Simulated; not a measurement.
**BN (F-43m): birefringence under uniaxial strain**

Cubic BN (F-43m) is strained along the cube axis z = [001] with x and y held fixed, and the static electronic response is computed along x and z.

Symmetry: F-43m, No. 216, cubic system. The conventional cell has a = 3.615 Å, b = 3.615 Å, c = 3.615 Å, α = 90.00°, β = 90.00°, γ = 90.00°. Around N on site c lie 4 B at 1.57 Å. B on site a has 4 N at 1.57 Å as nearest neighbours.

Method: PBE, independent particles, k-mesh 12×12×12 with interpolation inside its cells, Gaussian parameter 0.1 eV.

Launch of the response step: `dft run input.yaml --threads 4 --pin off --max-ram 8192MiB --backend cpu --events-out ev --progress --plain --runs-dir out`. The series took 96 s in all, on 4 threads of Intel(R) Xeon(R) Processor @ 2.50GHz (Skylake/Cascade Lake) (shared host).

| strain along z (%) | ε∞ along x | ε∞ along z | ε_z − ε_x |
| --- | --- | --- | --- |
| -2.0 | 4.7219 | 4.6263 | -0.0956 |
| -1.0 | 4.7141 | 4.6673 | -0.0468 |
| +0.0 | 4.7085 | 4.7085 | +0.0000 |
| +1.0 | 4.7037 | 4.7512 | +0.0475 |
| +2.0 | 4.6987 | 4.7984 | +0.0997 |
| +3.0 | ? | ? | ? |

To first order the splitting is linear in the strain, ε_z − ε_x = −ε² (p₁₁ − p₁₂) · strain.

Working, on the rows shown:

| x = strain | y = ε_z − ε_x |
| --- | --- |
| -0.02 | -0.0956 |
| -0.01 | -0.0468 |
| 0 | 0 |
| 0.01 | 0.0475 |
| 0.02 | 0.0997 |

Means: x̄ = 0, ȳ = 0.00096. Σ(x − x̄)(y − ȳ) = 0.004849, Σ(x − x̄)² = 0.001. Slope = 0.004849 / 0.001 = 4.849; intercept = ȳ − slope · x̄ = 0.00096. The line misses the rows shown by at most 0.0019.

Question: Fill in the last column of the withheld row.

Answer: At x = 0.03 the line gives y = 0.14643. The run gave +0.1534, so the extrapolation is off by 0.007, 3 % of the range in the table.

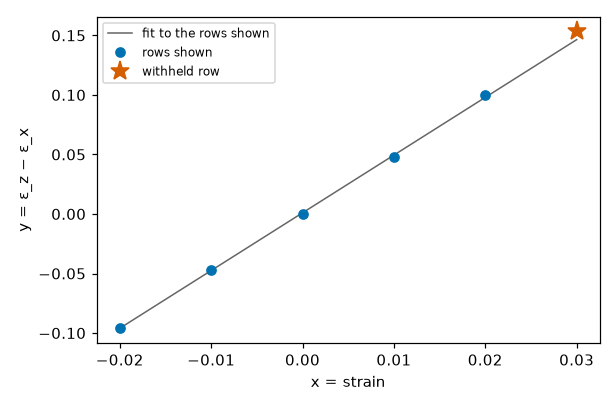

Between the rows on either side of x = 0 the slope is (0.0475 − -0.0468) / (0.01 − (-0.01)) = 4.715. So p₁₁ − p₁₂ = −4.72 / 4.71² = -0.213, and 1 % of strain gives n_z − n_x = +0.0109. These are long-wavelength values at fixed fractional positions; over small gaps they hang strongly on the gap. Excitons are left out and so are local fields; PBE gaps are as a rule too small.
